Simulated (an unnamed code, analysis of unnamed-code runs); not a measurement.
## Cr on the Ga site in GaP: charge-transition level against experiment

Aim: the charge-transition level of the Cr on the Ga site in GaP, to be set beside the measurement. Set-up: PBE, 64-site cell, PBE lattice, 420 eV, k: the single point 1/4 1/4 1/4 then 2x2x2 shifted 0.5 0.5 0.5, symmetric start. The model is a cell of 64 host atoms with 1 Ga taken out and 1 Cr put in. The level is the Fermi energy at which two charge states have equal formation energy, after a correction for the images of the charge. Another start tests whether the structure found is the lowest.

Measured beforehand: (0/-1) level above the valence-band top: 1.125 eV at 4.2 K, by two-step excitation of photoluminescence (optical) (quoted in “Electronic structure of transition-atom impurities in GaP”, 1985, V. A. Singh and Alex Zunger, quoting earlier work (1982)). (+1/0) level above the valence-band top: 0.5 eV, by quenching data and EPR; photocapacitance (quoted in “Electronic structure of transition-atom impurities in GaP”, 1985, V. A. Singh and Alex Zunger, quoting earlier work (1978)). The runs below try to reproduce this.

Calculated with the unnamed code; plane-wave PAW DFT, PBE; relaxation of all atoms of a defect supercell.

### 1. Starting point

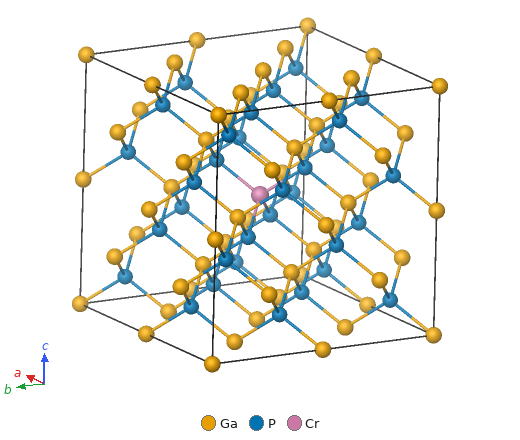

The cell as given, from a free direction (gallium orange, phosphorus blue, chromium pink). Bonds to atoms that aren't drawn are left out. Some periodic images of atoms are drawn too.

The cell holds 64 atoms: 31 Ga, 32 P and 1 Cr. Its edges and angles: a = 11.010 Å, b = 11.010 Å, c = 11.010 Å, α = 90.0°, β = 90.0°, γ = 90.0°. It derives from GaP (space group F-43m). Nearest the centre at fractional (0.500, 0.500, 0.500): Cr57 at 0.00 Å, P61 at 2.38 Å, P23 at 2.38 Å, P38 at 2.38 Å, P16 at 2.38 Å, Ga50 at 3.89 Å, Ga28 at 3.89 Å, Ga19 at 3.89 Å. The cell carries charge +1.

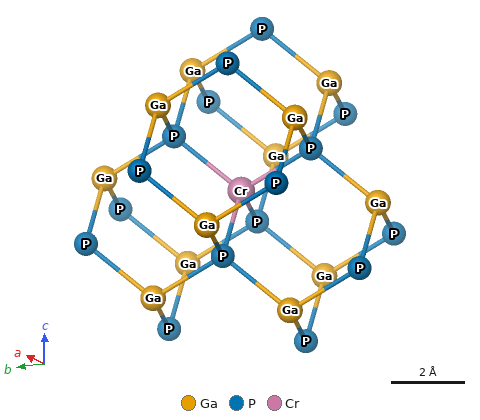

The atoms within 5 Å of the centre.

The host's primitive cell comes from a first run (plane-wave PAW DFT, PBE; relaxation of the host's cell and atoms): vectors of 3.893, 3.893 and 3.893 Å. That is 20.86 Å³ an atom, 3.0 % over the diffraction cell's volume. The supercell is built on it.

### 2. Relaxation, charge +1

Every later number rests on the structure around the defect, so the atoms are relaxed at the host's lattice first.

Contents of relax0/input.yaml:

```yaml
relax:
  f_tol: 0.02
  max_steps: 80
  escape_saddle: false
crystal:
  lattice:
    - [11.01025696, 0.0, 0.0]
    - [0.0, 0.0, -11.01025696]
    - [0.0, 11.01025696, 0.0]
  atoms:
    - { symbol: Ga, position: [0.0, 0.0, 0.0] }
    - { symbol: Ga, position: [0.0, 0.25, 0.25] }
    - { symbol: Ga, position: [0.25, 0.0, 0.25] }
    - { symbol: Ga, position: [0.25, 0.25, 0.0] }
    - { symbol: P, position: [0.125, 0.125, 0.125] }
    - { symbol: P, position: [0.125, 0.375, 0.375] }
    - { symbol: P, position: [0.375, 0.125, 0.375] }
    - { symbol: P, position: [0.375, 0.375, 0.125] }
    - { symbol: Ga, position: [0.0, 0.0, 0.5] }
    - { symbol: Ga, position: [0.0, 0.25, 0.75] }
    - { symbol: Ga, position: [0.25, 0.0, 0.75] }
    - { symbol: Ga, position: [0.25, 0.25, 0.5] }
    - { symbol: P, position: [0.125, 0.125, 0.625] }
    - { symbol: P, position: [0.125, 0.375, 0.875] }
    - { symbol: P, position: [0.375, 0.125, 0.875] }
    - { symbol: P, position: [0.375, 0.375, 0.625] }
    - { symbol: Ga, position: [0.0, 0.5, 0.0] }
    - { symbol: Ga, position: [0.0, 0.75, 0.25] }
    - { symbol: Ga, position: [0.25, 0.5, 0.25] }
    - { symbol: Ga, position: [0.25, 0.75, 0.0] }
    - { symbol: P, position: [0.125, 0.625, 0.125] }
    - { symbol: P, position: [0.125, 0.875, 0.375] }
    - { symbol: P, position: [0.375, 0.625, 0.375] }
    - { symbol: P, position: [0.375, 0.875, 0.125] }
    - { symbol: Ga, position: [0.0, 0.5, 0.5] }
    - { symbol: Ga, position: [0.0, 0.75, 0.75] }
    - { symbol: Ga, position: [0.25, 0.5, 0.75] }
    - { symbol: Ga, position: [0.25, 0.75, 0.5] }
    - { symbol: P, position: [0.125, 0.625, 0.625] }
    - { symbol: P, position: [0.125, 0.875, 0.875] }
    - { symbol: P, position: [0.375, 0.625, 0.875] }
    - { symbol: P, position: [0.375, 0.875, 0.625] }
    - { symbol: Ga, position: [0.5, 0.0, 0.0] }
    - { symbol: Ga, position: [0.5, 0.25, 0.25] }
    - { symbol: Ga, position: [0.75, 0.0, 0.25] }
    - { symbol: Ga, position: [0.75, 0.25, 0.0] }
    - { symbol: P, position: [0.625, 0.125, 0.125] }
    - { symbol: P, position: [0.625, 0.375, 0.375] }
    - { symbol: P, position: [0.875, 0.125, 0.375] }
    - { symbol: P, position: [0.875, 0.375, 0.125] }
    - { symbol: Ga, position: [0.5, 0.0, 0.5] }
    - { symbol: Ga, position: [0.5, 0.25, 0.75] }
    - { symbol: Ga, position: [0.75, 0.0, 0.75] }
    - { symbol: Ga, position: [0.75, 0.25, 0.5] }
    - { symbol: P, position: [0.625, 0.125, 0.625] }
    - { symbol: P, position: [0.625, 0.375, 0.875] }
    - { symbol: P, position: [0.875, 0.125, 0.875] }
    - { symbol: P, position: [0.875, 0.375, 0.625] }
    - { symbol: Ga, position: [0.5, 0.5, 0.0] }
    - { symbol: Ga, position: [0.5, 0.75, 0.25] }
    - { symbol: Ga, position: [0.75, 0.5, 0.25] }
    - { symbol: Ga, position: [0.75, 0.75, 0.0] }
    - { symbol: P, position: [0.625, 0.625, 0.125] }
    - { symbol: P, position: [0.625, 0.875, 0.375] }
    - { symbol: P, position: [0.875, 0.625, 0.375] }
    - { symbol: P, position: [0.875, 0.875, 0.125] }
    - { symbol: Cr, position: [0.5, 0.5, 0.5], spin: 2.0 }
    - { symbol: Ga, position: [0.5, 0.75, 0.75] }
    - { symbol: Ga, position: [0.75, 0.5, 0.75] }
    - { symbol: Ga, position: [0.75, 0.75, 0.5] }
    - { symbol: P, position: [0.625, 0.625, 0.625] }
    - { symbol: P, position: [0.625, 0.875, 0.875] }
    - { symbol: P, position: [0.875, 0.625, 0.875] }
    - { symbol: P, position: [0.875, 0.875, 0.625] }
  host:
    repeats: [2, 2, 2]
    atoms:
      - { symbol: Ga, position: [0.0, 0.0, 0.0] }
      - { symbol: Ga, position: [0.0, 0.5, 0.5] }
      # ... 6 more atoms of the perfect host
total_charge: 1
basis:
  ecutwfc: 420
  xc_grid: 2
hamiltonian:
  xc: pbe
kpoints:
  mp_grid: { grid: [1, 1, 1], shift: [0.25, 0.25, 0.25] }
magnetization:
  spin_polarized: true
  initial_magnetization: 2
  spin_locking: { lock_magnetization: hard }
scf:
  occupations: { method: fermi_dirac, width: 0.01 }
  max_iter: 120
output:
  forces: true
  charged_corrections:
    epsilon: 10.62
    static_epsilon: 12.85
    defect_position: [0.5, 0.5, 0.5]
checkpoint:
  write: "../relax0.run"
  compress: false
  write_wavefunctions: true
  write_every: 100000
```

The run is started by

```bash
$ dft run input.yaml --threads 4 --pin off --max-ram 7536MiB --backend cpu --events-out ev --progress --plain --runs-dir out
```

Numbers of over 12 decimals in the logs are rounded to 6 here.

The log of the run:

```text
[... repeated set-up lines and file paths are left out, and long positions are rounded to six places ...]
Engine: dft, aarch64-unknown-linux-gnu
Pseudopotentials: kind: paw
Pseudopotential: Ga, paw, valence charge 13, recommended cutoff 420 eV (normal), Ga.paw
Pseudopotential: P, paw, valence charge 5, recommended cutoff 420 eV (normal), P.paw
Pseudopotential: Cr, paw, valence charge 14, recommended cutoff 420 eV (normal), Cr.paw
Functional definition: PBE
  parameter kappa = 0.804
  parameter beta = 0.066725
  exchange = pbe_x(kappa = kappa, mu = beta*pi^2/3)
  correlation = pbe_c(beta = beta)
Crystal: 64 atoms, lattice volume = 1334.727 Å³
Basis set: ecut = 420 eV, 26001 PW (Γ), exchange–correlation on 150×150×150 points (8 copies of the dense FFT grid, shifted against one another)
Bands: 353, of which v1, the nominal top of the filled ones, is band 288 counted from 1 (287 counted from 0)
Symmetry: 6 space group operations
k-points: 1
Non-local potential: Ga, projectors of the file, l = 0: 2, l = 1: 2, l = 2: 3, l = 3: 1
Non-local potential: P, projectors of the file, l = 0: 2, l = 1: 2, l = 2: 2
Non-local potential: Cr, projectors of the file, l = 0: 3, l = 1: 2, l = 2: 3, l = 3: 1
PAW form: soft (Blöchl's): semilocal exchange-correlation on the pseudo side does not see the compensation charge
PAW one-centre angular grid: Ga, 590 points (default); XC on 64 Gauss nodes
PAW one-centre angular grid: P, 110 points (default); XC on 64 Gauss nodes
PAW one-centre angular grid: Cr, 590 points (default); XC on 64 Gauss nodes
Initial density: superposition of atomic densities (chi_scale 0.1, normalization cell)
Starting moments: Σ|m| = 2 μB on 1 of 64 sites
Initial wavefunctions: pseudopotential atomic-orbital guess
Functional: x = pbe(κ = 0.804, μ = 0.219515), c = pbe(β = 0.066725)
SCF iter   1: F=—  HF=-144873.335908 eV  |F-HF|=—  |Δ(HF+E_count)|=         —  Δρ=2.60e-2 (↑2.56e-2 ↓2.60e-2)  dr2=3.99e1  dr2_m=1.13e-1  M=2.000 μB ∫|m|=2.494 μB  β_m=0.30  ethr=3.10e-3  ⟨swp⟩=7.5  Hψ=2854  notcnv=0
preconditioner: auto → Resta (q_TF=auto, 2.372 Å⁻¹)  ε∞=4.4  [insulator: Δε(μ)=0.902 eV  Ē_g=13.204 eV  σ=0.010 eV  W_gap=1.00  n_scr=304 (ndim 8)  ℏωp=24.2 eV  f_vac=0.000  D(μ)=0.00/eV (n_scr^D=0)  ε∞_Penn≈4.4]
spin=Collinear: Resta preconditioning applied to the charge; magnetization (m = ρ↑ − ρ↓) channel mixes plain (no charge-response kernel on spin).
SCF iter   2: F=—  HF=-144868.650810 eV  |F-HF|=—  |Δ(HF+E_count)|=    4.69e0  Δρ=1.68e-2 (↑1.67e-2 ↓1.68e-2)  dr2=1.36e1  dr2_m=1.89e-1  M=2.000 μB ∫|m|=2.571 μB  β_m=0.45  ethr=3.10e-3  ⟨swp⟩=4.0  Hψ=1413  notcnv=0  defer=121
SCF iter   3: F=—  HF=-144866.115644 eV  |F-HF|=—  |Δ(HF+E_count)|=    2.54e0  Δρ=8.24e-3 (↑7.51e-3 ↓8.24e-3)  dr2=3.04e0  dr2_m=2.22e-2  M=2.000 μB ∫|m|=2.716 μB  β_m=0.50  ethr=2.36e-3  ⟨swp⟩=3.0  Hψ=1350  notcnv=0  defer=121
SCF iter   4: F=—  HF=-144865.840864 eV  |F-HF|=—  |Δ(HF+E_count)|=   2.75e-1  Δρ=2.95e-3 (↑2.95e-3 ↓1.99e-3)  dr2=3.10e-1  dr2_m=1.84e-2  M=2.000 μB ∫|m|=2.931 μB  β_m=0.64  ethr=5.28e-4  ⟨swp⟩=3.5  Hψ=1303  notcnv=0  defer=121
SCF iter   5: F=—  HF=-144865.926037 eV  |F-HF|=—  |Δ(HF+E_count)|=   8.52e-2  Δρ=1.07e-3 (↑8.27e-4 ↓1.07e-3)  dr2=4.30e-2  dr2_m=3.92e-3  M=2.000 μB ∫|m|=3.073 μB  β_m=0.60  ethr=5.39e-5  ⟨swp⟩=4.5  Hψ=1370  notcnv=0  defer=118
SCF iter   6: F=—  HF=-144865.944795 eV  |F-HF|=—  |Δ(HF+E_count)|=         —  Δρ=1.16e-3 (↑1.16e-3 ↓1.13e-3)  dr2=6.15e-3  dr2_m=1.44e-2  M=2.000 μB ∫|m|=3.268 μB  β_m=0.60  ethr=7.47e-6  ⟨swp⟩=2.5  Hψ=1345  notcnv=0  defer=118
SCF iter   7: F=—  HF=-144865.951333 eV  |F-HF|=—  |Δ(HF+E_count)|=   6.54e-3  Δρ=7.00e-4 (↑7.00e-4 ↓5.72e-4)  dr2=1.93e-3  dr2_m=4.26e-3  M=2.000 μB ∫|m|=3.327 μB  β_m=0.80  ethr=1.07e-6  ⟨swp⟩=2.5  Hψ=1295  notcnv=0  defer=118
SCF iter   8: F=—  HF=-144865.953565 eV  |F-HF|=—  |Δ(HF+E_count)|=   2.23e-3  Δρ=3.16e-5 (↑2.74e-5 ↓3.16e-5)  dr2=2.23e-5  dr2_m=5.32e-6  M=2.000 μB ∫|m|=3.386 μB  β_m=0.87  ethr=3.36e-7  ⟨swp⟩=2.5  Hψ=1299  notcnv=0  defer=118
SCF iter   9: F=—  HF=-144865.953599 eV  |F-HF|=—  |Δ(HF+E_count)|=   3.38e-5  Δρ=2.63e-5 (↑2.63e-5 ↓1.02e-5)  dr2=1.15e-5  dr2_m=2.54e-6  M=2.000 μB ∫|m|=3.390 μB  β_m=0.80  ethr=3.87e-9  ⟨swp⟩=3.0  Hψ=1422  notcnv=0  defer=118
SCF iter  10: F=—  HF=-144865.953598 eV  |F-HF|=—  |Δ(HF+E_count)|=   4.81e-7  Δρ=1.10e-5 (↑1.10e-5 ↓5.34e-6)  dr2=3.08e-6  dr2_m=2.94e-7  M=2.000 μB ∫|m|=3.391 μB  β_m=0.77  ethr=1.99e-9  ⟨swp⟩=2.0  Hψ=1281  notcnv=0  defer=118
SCF iter  11: F=-144865.953598 eV  HF=-144865.953598 eV  |F-HF|=7.77e-9  |Δ(HF+E_count)|=   3.58e-8  Δρ=2.33e-6 (↑2.33e-6 ↓2.28e-6)  dr2=2.30e-7  dr2_m=1.18e-8  M=2.000 μB ∫|m|=3.392 μB  ethr=5.35e-10  ⟨swp⟩=2.0  Hψ=2101  notcnv=0
SCF 1 converged in 11 iterations: F = -144865.953598 eV  dr2 = 2.30e-7
  greatest PAW one-centre occupation: 1.000 electrons in one spin orbital (limit 2), on the Cr atom at site 56 (counted from 0), in its partial waves of l = 0
relax step   1: F+E_penalty+E_count = -144865.95359846 eV  Δ(F+E_penalty+E_count) = +0.000e0 eV  max|allowed force component| = 4.876e-1 eV/Å  Δτ_max = 0.0000 Å  (11 SCF iters, dr2 threshold 1.00e-5 eV, accepted)
[... the SCF cycles and remarks between the steps are left out from here to the last step ...]
relax step   2: F+E_penalty+E_count = -144866.08349223 eV  Δ(F+E_penalty+E_count) = -1.299e-1 eV  max|allowed force component| = 2.011e-1 eV/Å  Δτ_max = 0.0854 Å  (9 SCF iters, dr2 threshold 1.49e-5 eV, accepted)
relax step   3: F+E_penalty+E_count = -144866.10858929 eV  Δ(F+E_penalty+E_count) = -2.510e-2 eV  max|allowed force component| = 3.328e-2 eV/Å  Δτ_max = 0.0480 Å  (9 SCF iters, dr2 threshold 2.53e-6 eV, accepted)
SCF iter   1: F=—  HF=-144866.110392 eV  |F-HF|=—  |Δ(HF+E_count)|=         —  Δρ=1.74e-4 (↑1.74e-4 ↓1.31e-4)  dr2=5.09e-4  dr2_m=1.43e-4  M=2.000 μB ∫|m|=2.983 μB  β_m=0.65  ethr=1.29e-6  ⟨swp⟩=5.0  Hψ=1586  notcnv=0  defer=118
SCF iter   2: F=—  HF=-144866.109292 eV  |F-HF|=—  |Δ(HF+E_count)|=   1.10e-3  Δρ=6.54e-5 (↑4.56e-5 ↓6.54e-5)  dr2=1.16e-4  dr2_m=9.35e-6  M=2.000 μB ∫|m|=2.983 μB  β_m=0.57  ethr=8.84e-8  ⟨swp⟩=2.0  Hψ=1396  notcnv=0  defer=118
SCF iter   3: F=—  HF=-144866.109353 eV  |F-HF|=—  |Δ(HF+E_count)|=   6.06e-5  Δρ=3.67e-5 (↑3.67e-5 ↓3.03e-5)  dr2=2.48e-5  dr2_m=8.76e-6  M=2.000 μB ∫|m|=2.985 μB  β_m=0.66  ethr=2.01e-8  ⟨swp⟩=2.5  Hψ=1305  notcnv=0  defer=118
SCF iter   4: F=—  HF=-144866.109362 eV  |F-HF|=—  |Δ(HF+E_count)|=   9.79e-6  Δρ=1.07e-5 (↑7.31e-6 ↓1.07e-5)  dr2=7.26e-6  dr2_m=7.71e-8  M=2.000 μB ∫|m|=2.986 μB  β_m=0.78  ethr=4.31e-9  ⟨swp⟩=3.0  Hψ=1318  notcnv=0  defer=118
SCF iter   5: F=—  HF=-144866.109366 eV  |F-HF|=—  |Δ(HF+E_count)|=   3.55e-6  Δρ=4.18e-6 (↑4.18e-6 ↓2.70e-6)  dr2=4.70e-7  dr2_m=4.83e-8  M=2.000 μB ∫|m|=2.986 μB  β_m=0.84  ethr=1.26e-9  ⟨swp⟩=3.0  Hψ=1315  notcnv=0  defer=118
SCF iter   6: F=—  HF=-144866.109366 eV  |F-HF|=—  |Δ(HF+E_count)|=   7.50e-8  Δρ=2.36e-6 (↑2.36e-6 ↓7.90e-7)  dr2=1.38e-7  dr2_m=1.27e-8  M=2.000 μB ∫|m|=2.987 μB  β_m=0.89  ethr=8.16e-11  ⟨swp⟩=3.0  Hψ=1369  notcnv=0  defer=118
SCF iter   7: F=—  HF=-144866.109366 eV  |F-HF|=—  |Δ(HF+E_count)|=   5.17e-8  Δρ=9.37e-7 (↑9.37e-7 ↓3.85e-7)  dr2=1.92e-8  dr2_m=1.80e-9  M=2.000 μB ∫|m|=2.987 μB  β_m=0.84  ethr=2.40e-11  ⟨swp⟩=2.0  Hψ=1289  notcnv=0  defer=118
SCF iter   8: F=—  HF=-144866.109366 eV  |F-HF|=—  |Δ(HF+E_count)|=   1.38e-8  Δρ=1.32e-6 (↑1.32e-6 ↓8.48e-7)  dr2=1.05e-7  dr2_m=7.42e-10  M=2.000 μB ∫|m|=2.987 μB  β_m=0.75  ethr=3.33e-12  ⟨swp⟩=2.5  Hψ=1312  notcnv=0  defer=118
SCF iter   9: F=-144866.109366 eV  HF=-144866.109366 eV  |F-HF|=1.41e-8  |Δ(HF+E_count)|=   6.52e-9  Δρ=4.53e-7 (↑4.53e-7 ↓3.14e-7)  dr2=1.49e-8  dr2_m=7.19e-11  M=2.000 μB ∫|m|=2.987 μB  ethr=3.33e-12  ⟨swp⟩=2.0  Hψ=2024  notcnv=0
SCF 4 converged in 9 iterations: F = -144866.109366 eV  dr2 = 1.49e-8
relax step   4: F+E_penalty+E_count = -144866.10936587 eV  Δ(F+E_penalty+E_count) = -7.766e-4 eV  max|allowed force component| = 5.313e-3 eV/Å  Δτ_max = 0.0048 Å  (9 SCF iters, accepted)
NSCF: frozen V_eff on 1 k-points
the band table was solved once a step of the walk had ended and its energy, with any forces and stress, was formed, with the checks that follow a solve (2687 applications of the Hamiltonian). They found nothing against the state; [...]
SCF converged after 9 iterations
Stability checked in part: among states of this total moment the steps that led to this state did not find it unstable. No probe was made; neither looks for a lower state of another moment (fixed_total_moment; see scf.lower_state_search)
Magnetization: 2.0000 μB (289.0000 up, 287.0000 down)
Absolute magnetization: 2.9843 μB (∫|ρ↑−ρ↓|, with the PAW one-centre terms)
Spin contamination: 0.1740 ħ² per cell (⟨S²⟩ above its minimum at these occupations)
Per-site moments (μB) at R_I (Å): [(-0.000603904, 0.981183), (4.19526691601136e-5, 0.982239), (4.195266916031805e-5, 0.982239), [... 61 left out ...]
Free energy (F): -144866.109366 eV
Harris-Foulkes:  -144866.109366 eV  (|F-HF|=1.41e-8)
Internal energy: -144866.109366 eV  (E = F + TS)
E sigma→0 (E₀):  -144866.109366 eV
Fermi energy:    6.786997 (↑ 6.783027, ↓ 7.058866) eV
--- Per-component energies (eV) ---
  E_band       = -2281.634674
  E_kinetic    = 6142.121715
  E_local      = -70956.242595  (includes V_loc(G=0)·N_el)
  E_nonlocal   = 14336.385524
  E_hartree    = 32669.275906
  E_xc         = -4227.519576
  E_vxc        = -3892.079030  (∫ρ·V_xc dr)
  E_paw        = -81081.342497  (= ΣΔE_a)
  E_vpaw       = -13250.364087  (= ΣTr[D̂ρ^β])
  E_aug_tail   = -0.002291  (compensation charges beyond the density's cutoff)
  E_ewald      = -41748.785552
  E_smearing   = -0.000000  (= −TS)
  E_closure    = -0.000000  (closes the sum)
  E_deformation_potential = 13.089820  (in the stress; not in F)
  Σ components = -144866.109366   (vs F -144866.109366, Δ=0.00e0)
--- Forces (eV/Å), atoms counted from 1 ---
  atom   1  Ga    -0.00045392    -0.00045392     0.00045392
  atom   2  Ga    -0.00195428    -0.00036807     0.00036807
  [... 13 atoms left out ...]
  atom  16  P      0.00014207    -0.00415161    -0.00014207
  [... 6 atoms left out ...]
  atom  23  P      0.00014207     0.00014207     0.00415161
  [... 3 atoms left out ...]
  atom  27  Ga     0.00068055     0.00031972     0.00531287
  atom  28  Ga     0.00068055    -0.00531287    -0.00031972
  [... 9 atoms left out ...]
  atom  38  P     -0.00415161     0.00014207    -0.00014207
  [... 3 atoms left out ...]
  atom  42  Ga    -0.00531287     0.00031972    -0.00068055
  [... 1 atom left out ...]
  atom  44  Ga     0.00031972    -0.00531287    -0.00068055
  [... 5 atoms left out ...]
  atom  50  Ga    -0.00531287     0.00068055    -0.00031972
  [... 6 atoms left out ...]
  atom  57  Cr    -0.00291791    -0.00291791     0.00291791
  [... 3 atoms left out ...]
  atom  61  P      0.00149771     0.00149771    -0.00149771
  [... 3 atoms left out ...]
  max |Σ_I F_I| component: 2.56e-6 eV/Å
--- Charged-cell corrections in eV (Makov–Payne, q = +1.000 e, ε = 12.850) ---
  F (periodic)     = -144866.109366  (uncorrected; the corrections below are reported, never added to it)
  E_corr1          = +0.144386  (monopole, q²α_M/2εL)
  F Makov-Payne    = -144865.964980  (F + E_corr1; no measured alignment; for a localised charge, not one spread in a band: unchecked)
  no potential alignment in this run, which stands beside a crystal: run the host's input off dft write-host-input, and read the two finished runs by dft place-levels (neither reads a slab, a wire or a sheet, whose cell leaves a vacuum)
--- Band table (eV) ---
  k-point 0 ↑: bands = ["-65.8952", "-37.3276", "-37.2207", "-37.2207", [... 345 left out ...] "11.5676", "11.6350", "11.6350", "11.6374"]
  k-point 0 ↓: bands = ["-63.7015", "-35.1443", "-35.0783", "-35.0783", [... 345 left out ...] "11.5687", "11.6376", "11.6478", "11.6478"]
--- Relaxed structure (4 steps of the walk, 4 accepted, 0 SCFs on fresh bases) ---
  F+E_penalty+E_count = -144866.10936587 eV   max|allowed force component| = 5.313e-3 eV/Å
  atoms:
    - { symbol: Ga, position: [0.000165, 0.000165, 0.000165] }
    - { symbol: Ga, position: [0.000507, 0.250069, 0.250069] }
    [... 13 atoms left out ...]
    - { symbol: P, position: [0.378507, 0.378507, 0.623142] }
    [... 6 atoms left out ...]
    - { symbol: P, position: [0.378507, 0.623142, 0.378507] }
    [... 3 atoms left out ...]
    - { symbol: Ga, position: [0.249725, 0.502663, 0.750842] }
    - { symbol: Ga, position: [0.249725, 0.750842, 0.502663] }
    [... 9 atoms left out ...]
    - { symbol: P, position: [0.623142, 0.378507, 0.378507] }
    [... 3 atoms left out ...]
    - { symbol: Ga, position: [0.502663, 0.249725, 0.750842] }
    [... 1 atom left out ...]
    - { symbol: Ga, position: [0.750842, 0.249725, 0.502663] }
    [... 5 atoms left out ...]
    - { symbol: Ga, position: [0.502663, 0.750842, 0.249725] }
    [... 6 atoms left out ...]
    - { symbol: Cr, position: [0.497164, 0.497164, 0.497164] }
    [... 3 atoms left out ...]
    - { symbol: P, position: [0.618259, 0.618259, 0.618259] }
    [... 3 atoms left out ...]
```

The job ended after 5.6 min (4 threads of Arm Neoverse V1, shared host; peak memory 4.8 GiB).

Relaxation path:

```tsv
step	energy less that of the first step (eV)	largest force component (eV/Å)
1	0.0000	0.4876
2	-0.1299	0.2011
3	-0.1550	0.0333
4	-0.1558	0.0053
```

Forces are held to the 6 operations that the run works with; a distortion that breaks them can't arise in this run.

The atoms that moved most (Å):

```tsv
atom	dx	dy	dz	length
P61	-0.074	-0.074	0.074	0.129
P23	0.039	0.039	0.020	0.058
P16	0.039	-0.020	-0.039	0.058
P38	-0.020	0.039	-0.039	0.058
Cr57	-0.031	-0.031	0.031	0.054
Ga28	-0.003	0.029	-0.009	0.031
Ga50	0.029	-0.003	-0.009	0.031
Ga51	0.009	-0.003	-0.029	0.031
```

Neighbours of Cr57 at the end:

```tsv
atom	distance (Å)
P61	2.309
P38	2.310
P23	2.310
P16	2.310
Ga19	3.851
Ga34	3.851
Ga12	3.851
Ga42	3.902
Ga28	3.902
Ga51	3.902
Ga27	3.902
Ga50	3.902
Ga44	3.902
Ga59	3.925
Ga58	3.925
Ga60	3.925
```

This step gave:

- free energy: -144866.1094 eV
- total moment: 2 μB
- integral of the absolute spin density: 2.984 μB
- spin contamination: 0.1740

The series, run alike:

```tsv
run	outcome	energy less the first (eV)	moment (μB)	time
relaxation, charge +1	converged	0.0000	2.00	5.6 min
relaxation, charge 0	converged	7.0817	3.00	4.4 min
```

The relaxation ends 2.4 meV an atom lower, with a largest force component of 0.0053 eV/Å.

(Continued in part 2 of 2.)

[Logs are printed without paths, hosts, clocks, repeated set-up lines and the standing remarks that a program may print on its own settings, such as how far it seeks lower states.]

[Hosts, paths, dates, database ids (printed as entryN), source tags and the programs' standing remarks are cut or masked in the printed files.]

[For some hosts the program warned that the k-mesh of the response run may be too coarse for force constants and the static dielectric constant; such warnings are not shown here.]
